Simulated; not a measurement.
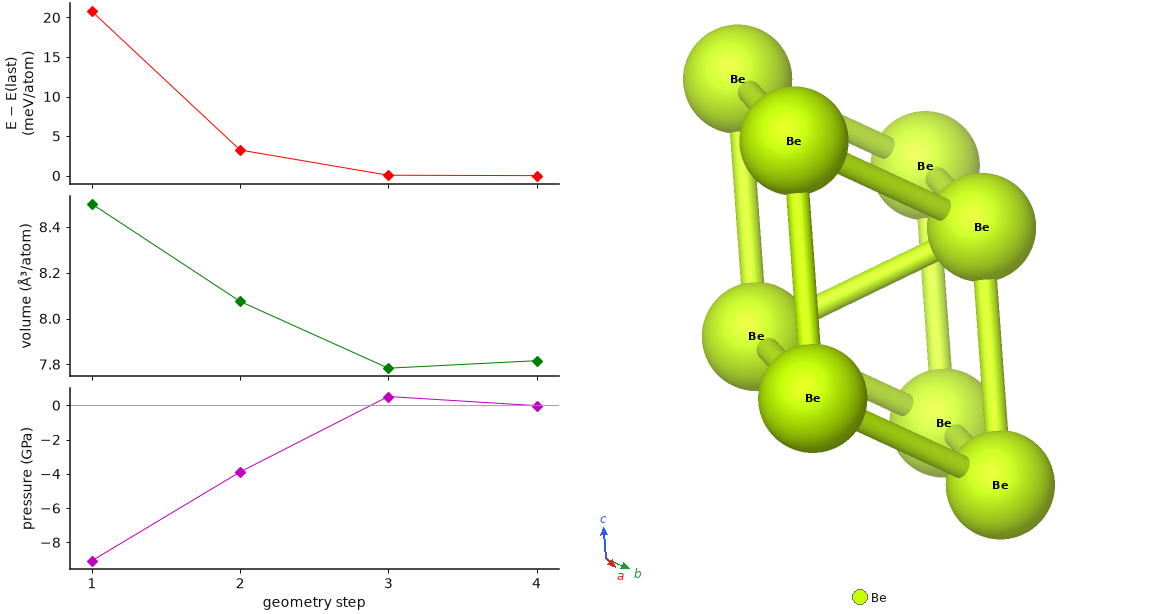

Beside the plot: the structure at the start.

History of a geometry optimisation. Atoms and cell relax. A closing SCF on a freshly chosen basis isn't drawn.

```
crystal:
  lattice:
    - [-1.285684011, 1.285684011, 1.285684011]
    - [1.285684011, -1.285684011, 1.285684011]
    - [1.285684011, 1.285684011, -1.285684011]
  atoms:
    - { symbol: Be, position: [0.0, 0.0, 0.0] }
kpoints:
  mp_grid: { grid: [18, 18, 18] }
scf:
  occupations: { method: fermi_dirac, width: 0.05 }
hamiltonian:
  xc: r2scan
  pseudopotentials: { kind: paw }
output:
  forces: true
  stress: true
  efg: { contact_densities: true }
relax:
  f_tol: 0.005
  max_steps: 80
  cell: {}
```

Launched with:
```bash
dft run input.yaml --threads 1 --pin off --max-ram 2048MiB --backend cpu --events-out ev --progress --plain --runs-dir out
```

**How did the optimisation end?**

The optimisation met its thresholds at geometry 4, counting the start as the first. The energy fell by about 21 meV/atom from the first step to the last. All forces vanish by symmetry, so only the cell moves.

**Was the starting cell too large or too small?**

The volume shrinks from 8.50 to 7.82 Å³ per atom (−8.1 %), as the pressure goes from −9.1 GPa to about 0 GPa. The start was expanded.

Timing: the run behind this took 7.3 s of wall time on one thread of AMD EPYC 7R43 (Zen 3), with a peak memory of 0.37 GiB. The host was shared, and the program was a development build.
